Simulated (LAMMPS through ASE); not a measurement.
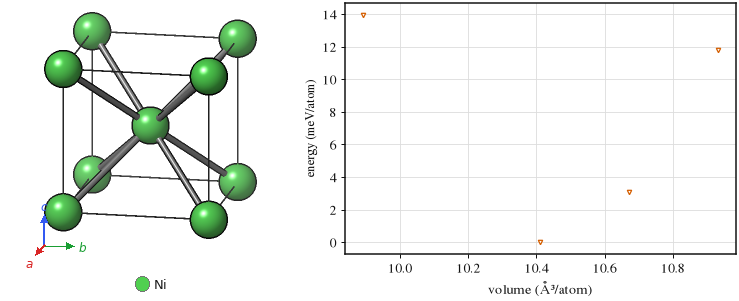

The plot gives the computed energy against volume for Ni, space group Im-3m (No. 229). The conventional cell is drawn beside the plot.

The given structure:
```cif
data_structure
_symmetry_space_group_name_H-M 'P 1'
_symmetry_Int_Tables_number 1
_cell_length_a 2.7674
_cell_length_b 2.7674
_cell_length_c 2.7674
_cell_angle_alpha 90.000
_cell_angle_beta 90.000
_cell_angle_gamma 90.000
_cell_volume 21.19
loop_
_atom_site_label
_atom_site_type_symbol
_atom_site_fract_x
_atom_site_fract_y
_atom_site_fract_z
_atom_site_occupancy
Ni1 Ni 0.00000 0.00000 0.00000 1
Ni2 Ni 0.50000 0.50000 0.50000 1
```

Computed with LAMMPS through ASE ASE 3.29.0, LAMMPS 22 Jul 2025 update 4: interatomic potential or force field; energies at scaled volumes of the given cell, shape and fractions fixed unless a setting frees them, counted from the fit's minimum, third-order Birch-Murnaghan fit.

- method: MEAM
- potentials: library.meam

The point at volume 10.15 Å³/atom is left out of the plot. What does the calculation give there?

```tsv
volume (Å³/atom)	energy (meV/atom)
10.15	3.34
```

The LAMMPS through ASE run behind this needed 1 s (wall time) on one thread of Arm Neoverse V1. The host was shared with other jobs.
